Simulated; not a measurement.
**Run report: CH$_{3}$AlSi, single-point calculation**

- system: CH$_{3}$AlSi
- method: RKS r2SCAN-D4/def2-TZVPP

The geometry comes from this level: PBE0-D4/def2-TZVP.

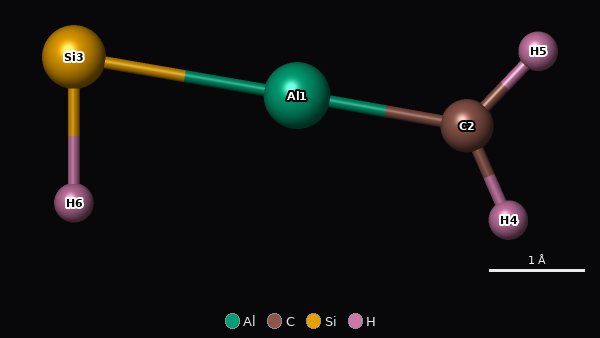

*The structure as given in the input (ball-and-stick view, seen on its broad side; atoms are numbered from 1 in the order of the input). Sticks mark near contacts.*

Bond lengths as drawn: Al–C 1.82 Å, Al–Si 2.39 Å, C–H 1.09 Å and H–Si 1.54 Å.

## Input file
```yaml
crystal:
  periodic: [false, false, false]
  atoms:
    - {symbol: Al, position_ang: [0.358461, 0.169102, 0.304026]}
    - {symbol: C, position_ang: [-0.904627, 0.408716, -0.987827]}
    - {symbol: Si, position_ang: [2.015087, -0.157314, 1.998403]}
    - {symbol: H, position_ang: [-1.526859, -0.393086, -1.379713]}
    - {symbol: H, position_ang: [-1.118023, 1.370151, -1.450909]}
    - {symbol: H, position_ang: [1.487604, -1.598374, 1.868866]}
basis:
  gaussian: {orbitals: def2-TZVPP}
hamiltonian: {xc: r2scan, dispersion: d4}
```

Run on 2 threads of Intel Xeon, 54 GiB of memory available, shared host.

Run as:
```bash
dft run in.yaml --threads 2 --pin off --events-out ev --progress --plain --max-ram 4352MiB
```

## Output
```
Functional definition: r2SCAN
  name "r2SCAN"
  cite "Furness, Kaplan, Ning, Perdew & Sun, J. Phys. Chem. Lett. 11, 8208 (2020) doi:10.1021/acs.jpclett.0c02405"
  cite "Furness, Kaplan, Ning, Perdew & Sun, J. Phys. Chem. Lett. 11, 9248 (2020) doi:10.1021/acs.jpclett.0c03077"
  parent r2scan
  parameter k0 = 0.174
  parameter k1 = 0.065
  parameter a1 = 4.9479
  exchange = r2scan_x(k0 = k0, k1 = k1, a1 = a1)
  correlation = r2scan_c
914 factors; their error is unknown
mean field evaluation 1: about -15539.7155 eV, gradient 7.4e1 eV
mean field evaluation 2: about -15408.8663 eV, gradient 1.5e2 eV
mean field evaluation 4: about -15531.4991 eV, gradient 6.1e1 eV
mean field evaluation 8: about -15555.2951 eV, gradient 1.1e0 eV
mean field evaluation 16: about -15555.2788 eV, gradient 2.5e-3 eV
mean field -15555.27878345 eV, -571.6459515451 hartree, gradient 8.0e-6 eV, S^2 0.000000; 1 other end points of the search recorded, 0 dependent functions left out
reference -15555.27879463 eV, -571.6459519558 hartree; 18, 18 occupied and 139, 139 virtual orbitals, 914 factors
Total energy: -15555.30615948 eV, -571.6469575957 hartree
```

## Key numbers

| quantity | value |
| --- | --- |
| outcome | converged |
| total energy | −15555.3062 eV |
| mean-field energy | −15555.2788 eV |
| dispersion energy | −0.0274 eV |
| SCF solution under orbital rotations | stable |
| wall time | 2.3 s (CPU time 4.1 s) |
| peak memory | 0.19 GiB |
